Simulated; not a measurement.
# How the magnetic order of MnSi melts

MnSi, cubic, space group P2₁3 (No. 198); a = 4.548 Å. Classical Heisenberg spins (864 of them), simulated by Monte Carlo with exchange couplings computed with PBEsol.

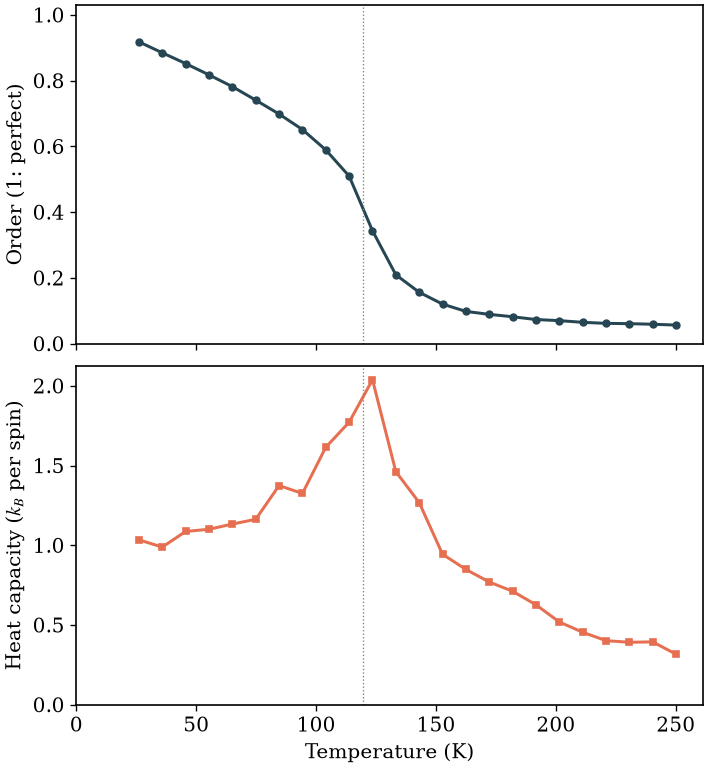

The heat capacity peaks near 120 K, where the ferromagnetic order breaks down; the grid of temperatures makes this uncertain by some 10 K. Mean-field theory with the same couplings puts the transition at 221 K, about 80 % higher, because it leaves out the fluctuations of neighbouring spins. Couplings and temperature belong to the order that was computed; the real material may order differently. Above the peak a little order remains because the simulated piece of crystal is finite, and the scatter of the points is statistical. Towards low temperature the heat capacity tends to one k_B per spin, not to zero: the spins are classical vectors.

The run (SCF, exchange couplings and bands, from a saved state, PBEsol, spin-polarised, MnSi, 8 atoms, k-mesh 8×8×8, cutoff 420 eV) took 80 min on 4 threads of Arm Neoverse V1, shared host. The earlier runs whose files it reads are not counted.
